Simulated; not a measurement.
## Run report: Fe3Co, single-point calculation

The run: single-point calculation of Fe3Co (4 atoms in the cell). Method and program: DFT PBE, scalar-relativistic, plane waves, PAW, PAW set soft_1, spin-polarised.

The structure derives from a Materials Project entry. Figures and captions count atoms from 1; the log counts them from 0 in places.

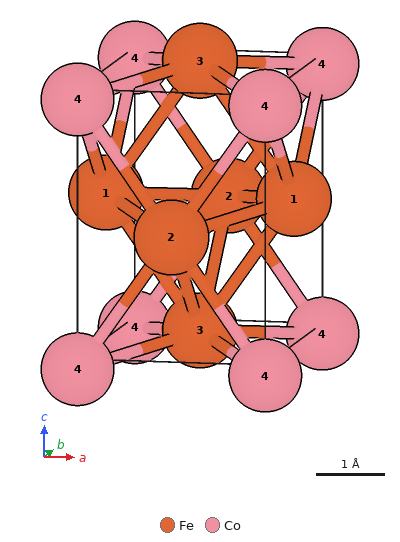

The input geometry (ball-and-stick view of the cell of the calculation, set on other vectors, seen slightly off an axis; atoms are numbered from 1 in the order of the input).

## Results in brief

```json
{"quantity": "outcome", "value": "converged"}
{"quantity": "space group (tolerance 0.01 Å)", "value": "Pmm2 (25)"}
{"quantity": "electrons treated", "value": "65"}
{"quantity": "free energy", "value": "−18567.5552 eV"}
{"quantity": "Fermi energy", "value": "18.110 eV"}
{"quantity": "gap on the k-point mesh", "value": "none (metallic)"}
{"quantity": "net moment of the cell", "value": "9.31 μB"}
{"quantity": "integrated absolute moment", "value": "9.83 μB"}
{"quantity": "pressure", "value": "1.81 GPa"}
{"quantity": "largest force (length of the vector)", "value": "0.820 eV/Å"}
{"quantity": "hardware", "value": "4 threads of Arm Neoverse N1, 98 GiB of memory available, shared host"}
{"quantity": "wall time", "value": "2.7 min (CPU time 11 min)"}
{"quantity": "peak memory", "value": "1.3 GiB"}
```

The electronic state found may not be the lowest one.

## Input
```yaml
crystal:
  lattice:
    - [4.0330014731, 0.0, 0.0]
    - [0.0, 4.0330014731, 0.0]
    - [0.0, 0.0, 2.8352424269]
  atoms:
    - { symbol: Fe, position: [0.4608828065, 0.5, 0.0], spin: 2.63 }
    - { symbol: Fe, position: [0.5381117791, 0.0, 0.5], spin: 2.9 }
    - { symbol: Fe, position: [-0.0394247314, 0.5, 0.5], spin: 2.9 }
    - { symbol: Co, position: [0.0383115413, 0.0, 0.0], spin: 2.0 }
basis:
  ecutwfc: 520.0
kpoints:
  mp_grid: { grid: [10, 10, 14] }
hamiltonian:
  xc: pbe
  pseudopotentials: { kind: paw, paw: { folder: soft_1 } }
scf:
  occupations: { method: gaussian, width: 0.15 }
output:
  forces: true
  stress: true
  eigenvalues: true
  populations: true
  write_density: true
  write_potential: true
  elf: true
  volumetric_format: npy
magnetization:
  spin_polarized: true
```

Launched with:
```bash
dft run input.yaml --threads 4 --pin off --max-ram 8192MiB --backend cpu --events-out ev --progress --plain --runs-dir out
```

## What the program printed
```
Engine: dft, aarch64-unknown-linux-gnu
Pseudopotentials: kind: paw
Pseudopotential: Fe, paw, valence charge 16, recommended cutoff 420 eV (normal), [file]
Pseudopotential: Co, paw, valence charge 17, recommended cutoff 420 eV (normal), [file]
Functional definition: PBE
  parameter kappa = 0.804
  parameter beta = 0.06672455060314922
  exchange = pbe_x(kappa = kappa, mu = beta*pi^2/3)
  correlation = pbe_c(beta = beta)
Crystal: 4 atoms, lattice volume = 46.116 Å³
Basis set: ecut = 520 eV, 1243 PW (Γ), exchange–correlation on 60×60×48 points (8 copies of the dense FFT grid, shifted against one another)
Bands: 46, of which v1, the nominal top of the filled ones, is band 33 counted from 1 (32 counted from 0)
Symmetry: 4 space group operations
Space group: Pmm2 (ITA 25), of the structure as read, at distance tolerance 3.6e-5 Å
Magnetic group: BNS 25.57 (UNI 155), of the structure as read, at distance tolerance 3.6e-5 Å
k-points: 288 of 1400 (time reversal used)
Non-local potential: Fe, projectors of the file, l = 0: 3, l = 1: 2, l = 2: 3, l = 3: 1
Non-local potential: Co, projectors of the file, l = 0: 3, l = 1: 2, l = 2: 3, l = 3: 1
PAW form: soft (Blöchl's): semilocal exchange-correlation on the pseudo side does not see the compensation charge
PAW one-centre angular grid: Fe, 590 points (default); XC on 64 Gauss nodes
PAW one-centre angular grid: Co, 590 points (default); XC on 64 Gauss nodes
Initial density: superposition of atomic densities (chi_scale 0.1, normalization cell)
Starting moments: Σ|m| = 10.43 μB on 4 of 4 sites
Initial wavefunctions: pseudopotential atomic-orbital guess
Functional: x = pbe(κ = 0.804, μ = 0.2195149727645171), c = pbe(β = 0.06672455060314922)
SCF iter   1: F=—  HF=-18566.871202 eV  |F-HF|=—  |Δ(HF+E_count)|=         —  Δρ=6.45e-2 (↑5.81e-2 ↓6.45e-2)  dr2=4.02e0  dr2_m=3.03e-1  M=9.090 μB ∫|m|=9.243 μB  β_m=0.30  ethr=3.10e-3  ⟨swp⟩=5.1  Hψ=83146  notcnv=0  defer=486
Mixer restart at iter 1: flushing history
preconditioner: auto → Kerker (q_TF=auto, 2.889 Å⁻¹)  [metal: Δε(μ)=0.002 eV  Ē_g=8.452 eV  σ=0.150 eV  W_gap=0.01  n_scr=18 (ndim 8)  ℏωp=31.4 eV  f_vac=0.000  D(μ)=3.74/eV (n_scr^D=46)]
spin=Collinear: Kerker preconditioning applied to the charge; magnetization (m = ρ↑ − ρ↓) channel mixes plain (no charge-response kernel on spin).
SCF iter   2: F=—  HF=-18565.400073 eV  |F-HF|=—  |Δ(HF+E_count)|=    1.47e0  Δρ=3.58e-2 (↑1.68e-2 ↓3.58e-2)  dr2=3.96e-1  dr2_m=2.06e-1  M=9.469 μB ∫|m|=9.709 μB  β_m=0.35  ethr=3.10e-3  ⟨swp⟩=2.8  Hψ=45280  notcnv=0  defer=2583
SCF iter   3: F=—  HF=-18566.278002 eV  |F-HF|=—  |Δ(HF+E_count)|=   8.78e-1  Δρ=1.98e-2 (↑1.98e-2 ↓1.91e-2)  dr2=6.36e-2  dr2_m=1.21e-1  M=9.491 μB ∫|m|=9.822 μB  β_m=0.65  ethr=6.09e-4  ⟨swp⟩=2.0  Hψ=32266  notcnv=0  defer=2582
SCF iter   4: F=—  HF=-18567.341547 eV  |F-HF|=—  |Δ(HF+E_count)|=    1.06e0  Δρ=1.96e-2 (↑1.96e-2 ↓1.45e-2)  dr2=2.38e-1  dr2_m=3.14e-2  M=9.398 μB ∫|m|=9.842 μB  β_m=0.74  ethr=9.79e-5  ⟨swp⟩=2.4  Hψ=46009  notcnv=0  defer=2595
SCF iter   5: F=—  HF=-18567.543787 eV  |F-HF|=—  |Δ(HF+E_count)|=   2.02e-1  Δρ=1.46e-2 (↑1.46e-2 ↓4.52e-3)  dr2=1.06e-1  dr2_m=1.53e-2  M=9.366 μB ∫|m|=9.860 μB  β_m=0.61  ethr=9.79e-5  ⟨swp⟩=2.1  Hψ=51863  notcnv=0  defer=2624
SCF iter   6: F=—  HF=-18567.552640 eV  |F-HF|=—  |Δ(HF+E_count)|=   8.85e-3  Δρ=3.83e-3 (↑3.83e-3 ↓2.47e-3)  dr2=4.82e-3  dr2_m=3.10e-3  M=9.316 μB ∫|m|=9.823 μB  β_m=0.81  ethr=9.79e-5  ⟨swp⟩=2.1  Hψ=45076  notcnv=0  defer=2629
SCF iter   7: F=—  HF=-18567.555608 eV  |F-HF|=—  |Δ(HF+E_count)|=   2.97e-3  Δρ=1.36e-3 (↑1.36e-3 ↓1.30e-3)  dr2=2.16e-3  dr2_m=1.90e-4  M=9.312 μB ∫|m|=9.835 μB  β_m=0.77  ethr=7.42e-6  ⟨swp⟩=2.1  Hψ=36110  notcnv=0  defer=2629
SCF iter   8: F=—  HF=-18567.555249 eV  |F-HF|=—  |Δ(HF+E_count)|=   3.59e-4  Δρ=6.20e-4 (↑6.12e-4 ↓6.20e-4)  dr2=3.92e-4  dr2_m=5.00e-5  M=9.306 μB ∫|m|=9.830 μB  β_m=0.63  ethr=3.32e-6  ⟨swp⟩=2.0  Hψ=38084  notcnv=0  defer=2629
SCF iter   9: F=—  HF=-18567.555158 eV  |F-HF|=—  |Δ(HF+E_count)|=   9.06e-5  Δρ=3.09e-4 (↑3.09e-4 ↓2.81e-4)  dr2=3.67e-5  dr2_m=2.24e-5  M=9.307 μB ∫|m|=9.830 μB  β_m=0.81  ethr=6.03e-7  ⟨swp⟩=2.0  Hψ=37793  notcnv=0  defer=2629
SCF iter  10: F=—  HF=-18567.555182 eV  |F-HF|=—  |Δ(HF+E_count)|=   2.38e-5  Δρ=2.51e-4 (↑2.05e-4 ↓2.51e-4)  dr2=5.45e-5  dr2_m=4.50e-6  M=9.306 μB ∫|m|=9.829 μB  β_m=0.79  ethr=5.65e-8  ⟨swp⟩=2.1  Hψ=37757  notcnv=0  defer=2629
SCF iter  11: F=—  HF=-18567.555178 eV  |F-HF|=—  |Δ(HF+E_count)|=   3.55e-6  Δρ=1.01e-4 (↑6.10e-5 ↓1.01e-4)  dr2=7.57e-6  dr2_m=7.64e-7  M=9.305 μB ∫|m|=9.829 μB  β_m=0.89  ethr=5.65e-8  ⟨swp⟩=2.0  Hψ=41628  notcnv=0  defer=2629
SCF iter  12: F=—  HF=-18567.555179 eV  |F-HF|=—  |Δ(HF+E_count)|=   5.86e-7  Δρ=3.85e-5 (↑3.85e-5 ↓3.49e-5)  dr2=1.66e-6  dr2_m=4.33e-8  M=9.306 μB ∫|m|=9.829 μB  β_m=0.82  ethr=1.16e-8  ⟨swp⟩=2.0  Hψ=35100  notcnv=0  defer=2629
SCF iter  13: F=—  HF=-18567.555179 eV  |F-HF|=—  |Δ(HF+E_count)|=   2.72e-7  Δρ=2.30e-5 (↑9.82e-6 ↓2.30e-5)  dr2=2.52e-7  dr2_m=5.12e-8  M=9.305 μB ∫|m|=9.829 μB  β_m=0.88  ethr=2.55e-9  ⟨swp⟩=2.0  Hψ=39068  notcnv=0  defer=2629
SCF iter  14: F=—  HF=-18567.555179 eV  |F-HF|=—  |Δ(HF+E_count)|=   4.35e-8  Δρ=1.83e-5 (↑9.83e-6 ↓1.83e-5)  dr2=2.35e-7  dr2_m=1.61e-8  M=9.305 μB ∫|m|=9.829 μB  β_m=0.71  ethr=3.87e-10  ⟨swp⟩=2.1  Hψ=36289  notcnv=0  defer=2629
SCF iter  15: F=—  HF=-18567.555179 eV  |F-HF|=—  |Δ(HF+E_count)|=   7.72e-9  Δρ=4.35e-6 (↑3.45e-6 ↓4.35e-6)  dr2=1.59e-8  dr2_m=1.21e-9  M=9.305 μB ∫|m|=9.829 μB  β_m=0.71  ethr=3.62e-10  ⟨swp⟩=2.0  Hψ=35597  notcnv=0  defer=2629
SCF iter  16: F=-18567.555179 eV  HF=-18567.555179 eV  |F-HF|=8.04e-10  |Δ(HF+E_count)|=   1.80e-9  Δρ=1.17e-6 (↑6.05e-7 ↓1.17e-6)  dr2=1.07e-9  dr2_m=8.43e-11  M=9.305 μB ∫|m|=9.829 μB  ethr=2.45e-11  ⟨swp⟩=10.1  Hψ=170091  notcnv=0
SCF 1 converged in 16 iterations: F = -18567.555179 eV  dr2 = 1.07e-9
  greatest PAW one-centre occupation: 1.001 electrons in one spin orbital (limit 2), on the Co atom at site 3 (counted from 0), in its partial waves of l = 1
```

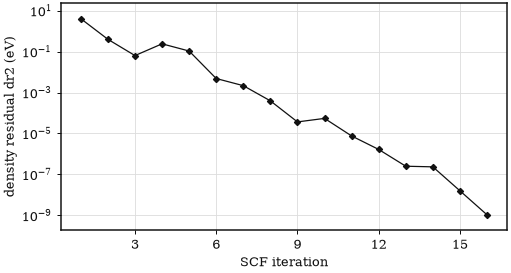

Convergence of the self-consistent field: density residual dr2 against the SCF iteration. The residual comes down, with one marked jump up, by a factor of about 4, at step 4.

```
SCF converged after 16 iterations
Magnetization: 9.3054 μB (37.1527 up, 27.8473 down)
Absolute magnetization: 9.8319 μB (∫|ρ↑−ρ↓|, with the PAW one-centre terms)
Spin contamination: 0.1731 ħ² per cell (⟨S²⟩ above its minimum at these occupations)
Per-site moments (μB) at R_I (Å): [(2.4452921505568344, 1.0163689053871712), (2.6489956982687826, 1.0165155588927937), (2.6100956708561562, 1.0163689053871712), (1.797898327504567, 1.0165155588927937)]
Free energy (F): -18567.555179 eV
Harris-Foulkes:  -18567.555179 eV  (|F-HF|=8.04e-10)
Internal energy: -18567.529345 eV  (E = F + TS)
E sigma→0 (E₀):  -18567.542262 eV
Entropy (-TS):   -0.025834 eV (-6.459 meV/atom)
Fermi energy:    18.110107 eV
--- Per-component energies (eV) ---
  E_band       = -917.161491
  E_kinetic    = 1280.294066
  E_local      = -9150.678132  (includes V_loc(G=0)·N_el)
  E_nonlocal   = 1307.312649
  E_hartree    = 3861.967205
  E_xc         = -423.287820
  E_vxc        = -543.905943  (∫ρ·V_xc dr)
  E_paw        = -5720.012311  (= ΣΔE_a)
  E_vpaw       = -1534.115687  (= ΣTr[D̂ρ^β])
  E_aug_tail   = -0.002617  (compensation charges beyond the density's cutoff)
  E_ewald      = -9723.122385
  E_smearing   = -0.025834  (= −TS)
  E_closure    = 0.000000  (closes the sum)
  Σ components = -18567.555179   (vs F -18567.555179, Δ=0.00e0)
--- Forces (eV/Å), atoms counted from 1 ---
  atom   1  Fe     0.80152735     0.00000000     0.00000000
  atom   2  Fe    -0.79421363     0.00000000     0.00000000
  atom   3  Fe     0.81293902     0.00000000     0.00000000
  atom   4  Co    -0.82025407     0.00000000     0.00000000
  max |Σ_I F_I| component: 1.32e-6 eV/Å
--- Stress (GPa, compression-positive) ---
       -0.368693       0.000000       0.000000
        0.000000       5.960861       0.000000
        0.000000       0.000000      -0.163965
  P = ⅓ Tr σ = 1.8094 GPa (18.094 kbar)
--- Band table (eV; the first three rows and the last of 576) ---
  k-point 0 ↑: bands = ["-78.0902", "-70.3315", "-70.2728", "-69.9513", "-41.3518", "-41.3511", "-41.3234", "-36.4634", "-36.4165", "-36.3563", "-36.3261", "-36.3162", "-36.2963", "-35.9412", "-35.9356", "-35.9314", "9.3847", "12.9531", "13.0658", "13.1214", "13.1812", "14.5118", "14.5172", "15.4253", "15.5822", "15.6253", "16.3431", "16.3456", "16.6365", "16.6448", "16.7935", "17.0347", "17.0382", "17.5732", "17.6708", "17.9898", "18.1522", "18.2359", "19.0996", "24.1283", "24.7744", "27.6353", "27.8698", "28.1749", "32.8690", "33.1389"]
  k-point 1 ↑: bands = ["-78.0901", "-70.3311", "-70.2724", "-69.9513", "-41.3537", "-41.3508", "-41.3231", "-36.4630", "-36.4151", "-36.3588", "-36.3226", "-36.3144", "-36.2990", "-35.9439", "-35.9390", "-35.9356", "9.4898", "13.0162", "13.1276", "13.1749", "13.2166", "14.5009", "14.5051", "15.4248", "15.6146", "15.6151", "16.3101", "16.3603", "16.6130", "16.6494", "16.7953", "16.8137", "17.0341", "17.1772", "17.6582", "17.6948", "18.0154", "18.9836", "19.4804", "24.1836", "24.7907", "26.8725", "28.0468", "28.3252", "32.9039", "33.6315"]
  k-point 2 ↑: bands = ["-78.0897", "-70.3300", "-70.2714", "-69.9514", "-41.3590", "-41.3499", "-41.3222", "-36.4620", "-36.4113", "-36.3657", "-36.3128", "-36.3090", "-36.3064", "-35.9516", "-35.9491", "-35.9470", "9.8005", "13.1883", "13.2869", "13.3195", "13.3481", "14.4589", "14.4905", "15.4294", "15.5890", "15.7064", "16.1702", "16.3060", "16.4013", "16.5313", "16.5740", "16.6786", "16.8520", "17.0400", "17.5439", "17.5452", "17.8112", "19.9692", "20.2825", "24.3350", "24.8459", "25.2492", "28.5592", "28.7676", "33.0061", "33.9165"]
  k-point 287 ↓: bands = ["-75.8600", "-67.2050", "-67.1949", "-67.0720", "-39.2148", "-39.1806", "-39.1693", "-33.5129", "-33.4521", "-33.4396", "-33.3773", "-33.2829", "-33.2636", "-33.1132", "-33.1130", "-33.0682", "14.2793", "14.3423", "14.3458", "14.4070", "16.1198", "16.2950", "16.3490", "16.5246", "18.2363", "18.2654", "18.3561", "18.5110", "18.7914", "18.9660", "19.2124", "19.3560", "19.7067", "20.0195", "20.0545", "20.0994", "20.2399", "20.4810", "20.5480", "20.8046", "25.9464", "26.2513", "26.2729", "26.4631", "36.1281", "36.1414"]
--- Löwdin populations: 4 sites ---
  site symbol       q [e]    m [muB]
     0     Fe     15.8121     2.4990
     1     Fe     15.7540     2.6947
     2     Fe     15.7621     2.6583
     3     Co     16.7421     1.7656
  spilling = 0.014303 (of n_electrons = 65.000000)
```

## File populations.tsv
```
# site	symbol	l	j	q_up	q_dn
# orbitals = lowdin
# n_electrons = 65.000000
# spilling = 0.014303
0	Fe	0_3S	-	0.992507	0.992836
0	Fe	0_4S	-	0.458524	0.496824
0	Fe	1_3P	-	2.998115	2.997505
0	Fe	2_3D	-	4.706411	2.169345
1	Fe	0_3S	-	0.992666	0.993163
1	Fe	0_4S	-	0.459061	0.501368
1	Fe	1_3P	-	2.998235	2.997909
1	Fe	2_3D	-	4.774401	2.037194
2	Fe	0_3S	-	0.992652	0.993128
2	Fe	0_4S	-	0.459627	0.500386
2	Fe	1_3P	-	2.998218	2.997863
2	Fe	2_3D	-	4.759726	2.060550
3	Co	0_3S	-	0.998888	0.998976
3	Co	0_4S	-	0.446149	0.501283
3	Co	1_3P	-	2.998501	2.998013
3	Co	2_3D	-	4.810292	2.990002
```

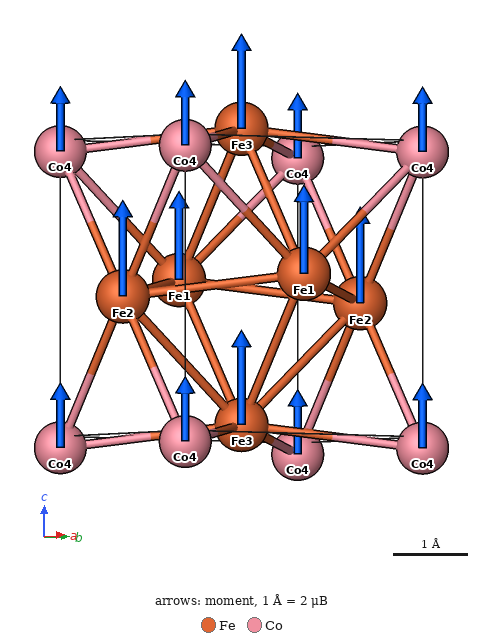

Magnetic moments of the sites as blue arrows (ball-and-stick view of the cell of the calculation, set on other vectors, seen at an oblique angle; atoms are numbered from 1 in the order of the input); small moments hardly show. The run is collinear, so the axis drawn is arbitrary. Site moments: Fe2 (2.65 μB); Fe3 (2.61 μB); Fe1 (2.45 μB); Co4 (1.80 μB). They are counted near the atoms and needn't add up to the moment of the cell.

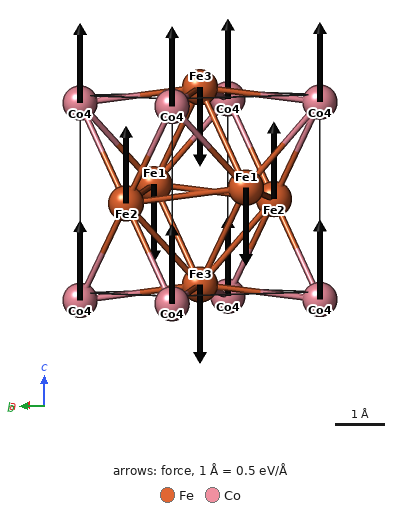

Forces on the atoms as black arrows (ball-and-stick view of the cell of the calculation, set on other vectors, seen at an oblique angle; atoms are numbered from 1 in the order of the input). The largest act on Co4 (0.82 eV/Å); Fe3 (0.81 eV/Å); Fe1 (0.80 eV/Å); Fe2 (0.79 eV/Å). The geometry is not a stationary point of this energy.

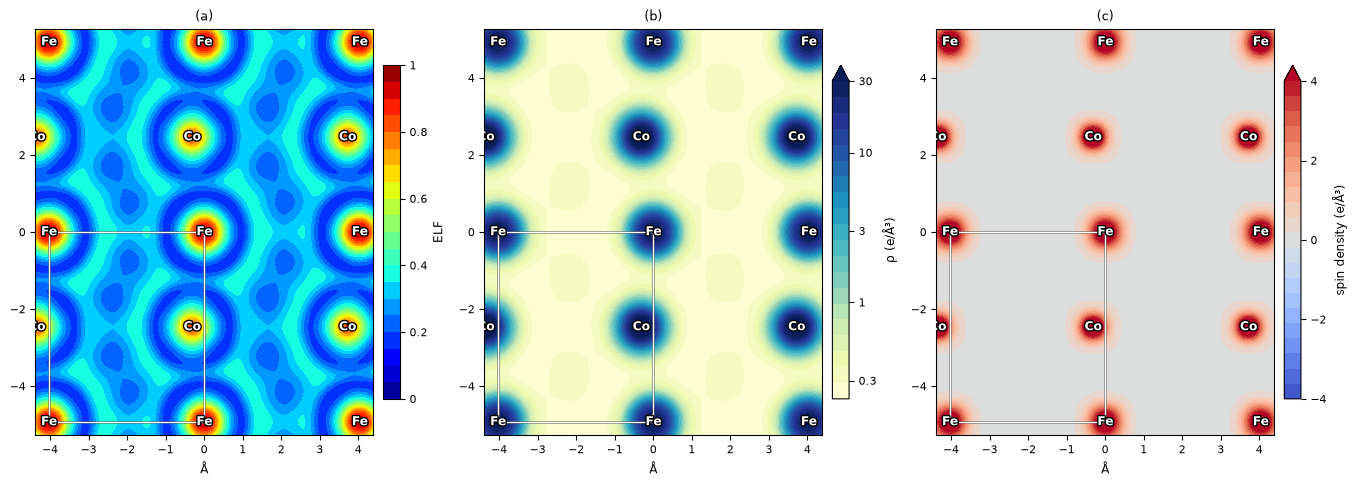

(a) ELF; (b) valence electron density; (c) spin density (up minus down) on the (110) plane of the conventional cell. Atoms in the plane: Fe and Co. Fe–Co (2.48 Å): ρ is about 0.34 e/Å³ halfway; the ELF is about 0.25 at the midpoint; no shared electron pair. Away from the nuclei the density in this plane falls to 0.23 e/Å³ at its lowest. The strong features right at Fe and Co lie inside the PAW spheres (semicore, d or f shells) and say nothing about bonding. The cell of the calculation (4 atoms) carries 9.3 μB net. Core electrons are frozen (PAW), so the fields are smoothed inside the atomic spheres.

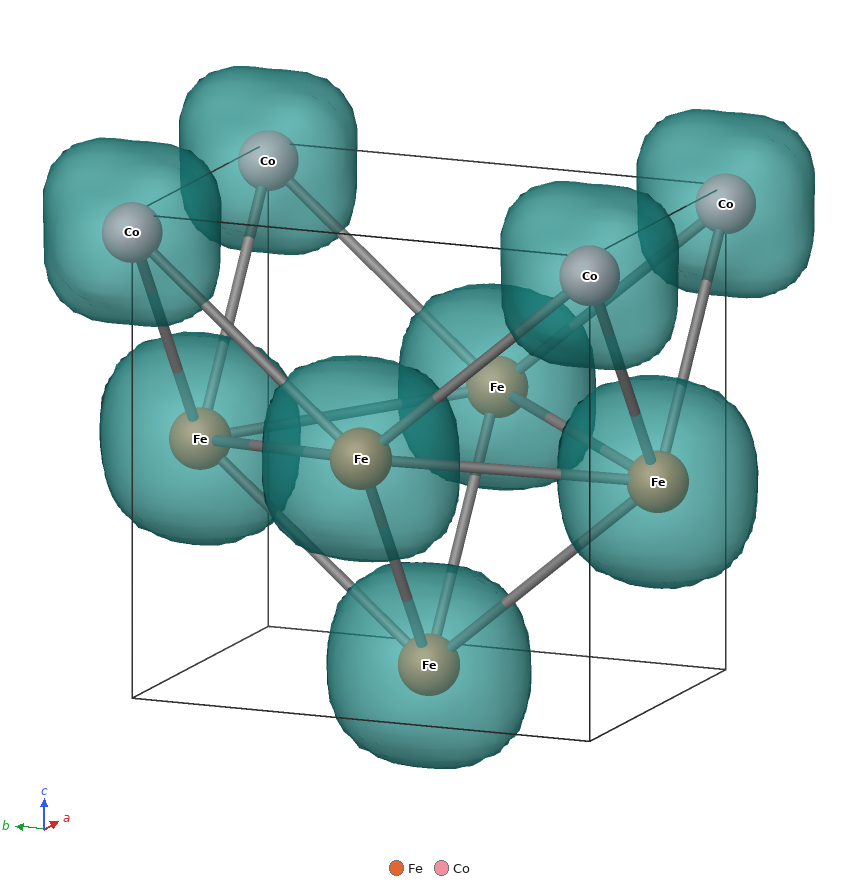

Isosurface of the spin density at +0.15 e/Å³ (teal), seen at an oblique angle. Sticks mark near contacts. The outline is the cell set on symmetry axes. The cell of the calculation (4 atoms) carries 9.3 μB net.
